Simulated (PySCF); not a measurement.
## Energy of Ir along an even scaling of the cell

System: Ir (Fm-3m, 1 atom in the cell).
Method: Kohn-Sham DFT of a periodic cell in Gaussian orbitals, RPBE, DZVP-MOLOPT-SR/GTH-PBE, no spin polarisation (PySCF 2.14.0).

The 7 runs differ only in the geometry, by an even scaling of the cell at fixed fractional positions. The structure derives from an entry of the Crystallography Open Database.

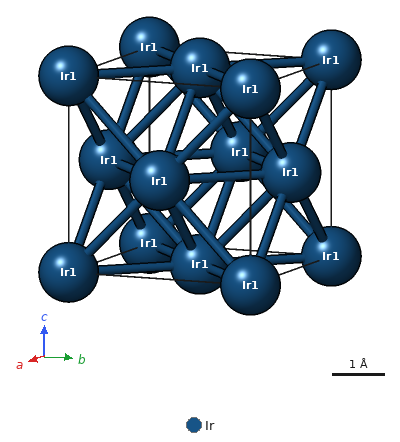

Figure 1. The structure of run 4 (ball-and-stick view of the cell 4 times as large as that of the calculation, set on its symmetry axes, seen slightly off an axis; atoms are numbered from 1 in the order of the input). An atom can appear more than once, as a periodic image.

## The input of run 4
```python
import json
import numpy as np
from pyscf.pbc import gto, scf, dft, df
from pyscf.pbc.tools import pyscf_ase
from ase.io import read

atoms = read('POSCAR')
cell = pyscf_ase.cell_from_ase(atoms)
cell.basis = 'DZVP-MOLOPT-SR-GTH-q17'
cell.pseudo = 'GTH-PBE-q17'
cell.ke_cutoff = 101  # hartree
cell.exp_to_discard = 0.02
cell.precision = 1e-08
cell.max_memory = 5880  # MB
cell.verbose = 4
cell.build()

res = {}
kpts = cell.make_kpts([4, 4, 4])
mf = dft.KRKS(cell, kpts, xc='GGA_X_RPBE,GGA_C_PBE')
mf = mf.multigrid_numint()
mf = mf.smearing(sigma=0.00183747, method='fermi')  # hartree
mf.conv_tol = 1e-07
mf.max_cycle = 60

atoms.calc = pyscf_ase.PySCF(method=mf)
print('ASE energy = %.8f eV' % atoms.get_potential_energy())
mf = atoms.calc.method_scan
res.update(converged=bool(mf.converged), e_tot=mf.e_tot, nelec=cell.nelectron, nao=cell.nao, mesh=list(map(int, cell.mesh)), a=cell.lattice_vectors().tolist(), coords=cell.atom_coords().tolist(),
           mo_energy=[np.real(x).tolist() for x in mf.mo_energy], mo_occ=[np.real(x).tolist() for x in mf.mo_occ])
res.update(e_free=mf.e_free, e_zero=mf.e_zero)
res.update(kpts=cell.get_scaled_kpts(kpts).tolist())
res['parts'] = {k: float(np.real(v)) for k, v in mf.scf_summary.items() if np.isscalar(v)}
json.dump(res, open('results.json', 'w'))
if not mf.converged:
    raise SystemExit('SCF not converged')

print('levels (eV)')
for i, kp in enumerate(res['kpts'][:40]):
    print('k %7.4f %7.4f %7.4f  ' % tuple(kp), ' '.join('%.3f' % (x * 27.211386) for x in res['mo_energy'][i][:14]))

# Mulliken populations
dm, s = np.asarray(mf.make_rdm1()), np.asarray(mf.get_ovlp())
sites = cell.aoslice_by_atom()[:, 2:]
tot = np.einsum('kij,kji->i', dm, s).real / len(kpts)
res['mulliken'] = [cell.atom_charge(i) - tot[a0:a1].sum() for i, (a0, a1) in enumerate(sites)]
print('Mulliken charges', np.round(res['mulliken'], 5))
res['done'] = True
json.dump(res, open('results.json', 'w'))
```

## File POSCAR of run 4
```
Ir
1.0
    0.0000000000      1.9156000000      1.9156000000
    1.9156000000      0.0000000000      1.9156000000
    1.9156000000      1.9156000000      0.0000000000
Ir
1
Direct
    0.0000000000      0.0000000000      0.0000000000
```

Command:
```bash
OMP_NUM_THREADS=4 python -u run.py > log
```

Lattice vectors (Å) and fractional positions of run 4:
```
   0.000000    1.915600    1.915600
   1.915600    0.000000    1.915600
   1.915600    1.915600    0.000000
Ir  0.000000  0.000000  0.000000
```

Run 6 differs from it as follows:
```diff
-    0.0000000000      1.9156000000      1.9156000000
-    1.9156000000      0.0000000000      1.9156000000
-    1.9156000000      1.9156000000      0.0000000000
+    0.0000000000      1.9408081540      1.9408081540
+    1.9408081540      0.0000000000      1.9408081540
+    1.9408081540      1.9408081540      0.0000000000
```

## Results, with one run withheld

| run | volume per atom (Å³) | free energy per atom, from the lowest run given (meV) |
| --- | --- | --- |
| 1 | 13.215 | 82.60 |
| 2 | 13.496 | 38.90 |
| 3 | 13.778 | 11.99 |
| 4 | 14.059 | 0.00 |
| 5 | 14.340 | 1.26 |
| 6 | 14.621 | ? |
| 7 | 14.902 | 37.74 |

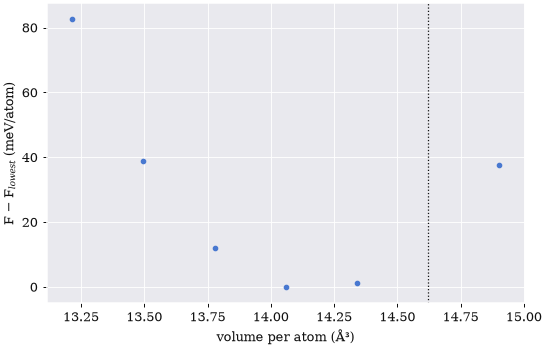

Figure 2. Free energy per atom of the runs given; the dotted line marks run 6.

Estimate the energy of run 6 from the others.

A cubic polynomial in V^(−2/3) (the Birch–Murnaghan form), fitted to the 6 runs given, misses them by at most 0.03 meV per atom. With x = V^(−2/3) − 0.17259 Å⁻², it reads F = 3.1011 + 4522 x + 1.2554e+06 x² + 3.4668e+06 x³ (meV per atom). At run 6 it gives 14.28 meV per atom, and the run itself gives 14.29. The fit has its minimum at 14.170 Å³ per atom, where V d²F/dV² gives 362 GPa: the bulk modulus at this level, since symmetry fixes the shape and the positions.

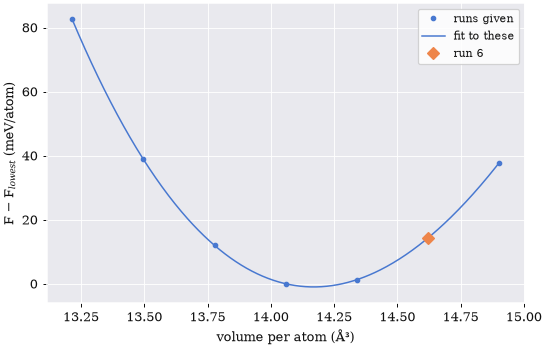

Figure 3. The fit and the withheld run.

## Output, shortened to warnings, some set-up lines, iterations and results (run 6)
```
[...]
cycle= 1 E= -105.397465708227  delta_E= -0.0686  |g|= 3.81  |ddm|= 38.3
cycle= 2 E= -105.388133196454  delta_E= 0.00933  |g|= 3.87  |ddm|= 44.7
cycle= 3 E= -105.514184460941  delta_E= -0.126  |g|= 0.0497  |ddm|= 20.1
cycle= 4 E= -105.51419853737  delta_E= -1.41e-05  |g|= 0.00796  |ddm|= 0.289
cycle= 5 E= -105.514198980869  delta_E= -4.43e-07  |g|= 0.000186  |ddm|= 0.0477
cycle= 6 E= -105.514198978571  delta_E= 2.3e-09  |g|= 2.35e-06  |ddm|= 0.00117
    sigma = 0.00183747  Optimized mu = 0.912194797138  entropy = 0.119918984399
nelec by numeric integration = 16.99999999999996
    Total E(T) = -105.51419897864  Free energy = -105.514419326176  E0 = -105.514309152408
Extra cycle  E= -105.51419897864  delta_E= -6.9e-11  |g|= 2.2e-06  |ddm|= 2.77e-05
converged SCF energy = -105.51419897864
ASE energy = -2871.18759900 eV
levels (eV)
k  0.0000  0.0000  0.0000   -67.596 -25.474 -25.474 -25.474 14.346 21.414 21.414 21.414 23.963 23.963 40.367 46.266 46.266 46.266
k  0.0000  0.0000  0.2500   -67.569 -25.819 -25.523 -25.522 16.500 20.884 21.831 21.831 24.126 24.126 39.502 43.537 51.613 51.613
k  0.0000  0.0000  0.5000   -67.541 -26.154 -25.571 -25.571 17.327 21.313 21.313 24.441 25.951 25.951 32.085 41.188 45.255 45.255
k  0.0000  0.0000  0.7500   -67.569 -25.819 -25.523 -25.522 16.500 20.884 21.831 21.831 24.126 24.126 39.502 43.537 51.613 51.613
k -0.0000  0.2500  0.0000   -67.569 -25.819 -25.523 -25.522 16.500 20.884 21.831 21.831 24.126 24.126 39.502 43.537 51.613 51.613
k  0.0000  0.2500  0.2500   -67.560 -25.805 -25.602 -25.601 17.249 19.510 22.187 23.310 23.310 24.857 44.658 44.658 46.027 47.797
k  0.0000  0.2500  0.5000   -67.532 -26.040 -25.749 -25.650 18.489 19.760 21.551 23.223 26.105 28.831 33.186 40.354 42.459 46.776
k  0.0000  0.2500  0.7500   -67.541 -25.963 -25.764 -25.571 18.969 20.340 20.731 22.783 23.791 27.825 36.627 39.215 45.204 49.955
k -0.0000  0.5000  0.0000   -67.541 -26.154 -25.571 -25.571 17.327 21.313 21.313 24.441 25.951 25.951 32.085 41.188 45.255 45.255
k -0.0000  0.5000  0.2500   -67.532 -26.040 -25.749 -25.650 18.489 19.760 21.551 23.223 26.105 28.831 33.186 40.354 42.459 46.776
k  0.0000  0.5000  0.5000   -67.522 -26.117 -25.728 -25.728 17.525 18.093 25.906 26.502 26.502 26.944 35.226 37.790 37.790 48.187
k  0.0000  0.5000  0.7500   -67.532 -26.040 -25.749 -25.650 18.489 19.760 21.551 23.223 26.105 28.831 33.186 40.354 42.459 46.776
k -0.0000  0.7500  0.0000   -67.569 -25.819 -25.523 -25.522 16.500 20.884 21.831 21.831 24.126 24.126 39.502 43.537 51.613 51.613
k  0.0000  0.7500  0.2500   -67.541 -25.963 -25.764 -25.571 18.969 20.340 20.731 22.783 23.791 27.825 36.627 39.215 45.204 49.955
k  0.0000  0.7500  0.5000   -67.532 -26.040 -25.749 -25.650 18.489 19.760 21.551 23.223 26.105 28.831 33.186 40.354 42.459 46.776
k  0.0000  0.7500  0.7500   -67.560 -25.805 -25.602 -25.601 17.249 19.510 22.187 23.310 23.310 24.857 44.658 44.658 46.027 47.797
k  0.2500 -0.0000 -0.0000   -67.569 -25.819 -25.523 -25.522 16.500 20.884 21.831 21.831 24.126 24.126 39.502 43.537 51.613 51.613
[...]
```

Notes: Points of doubt noted for this run: coarse mesh. Spin–orbit coupling is left out, which matters for Ir. The k-point mesh is coarse for a cell of this size, so the results may not be converged.

Cost: 7 timed runs behind this needed 24 to 31 s of wall time each (median 28 s), on 4 threads of Intel Xeon Platinum 8488C (Sapphire Rapids). The hosts were shared with other jobs, which can slow a run.
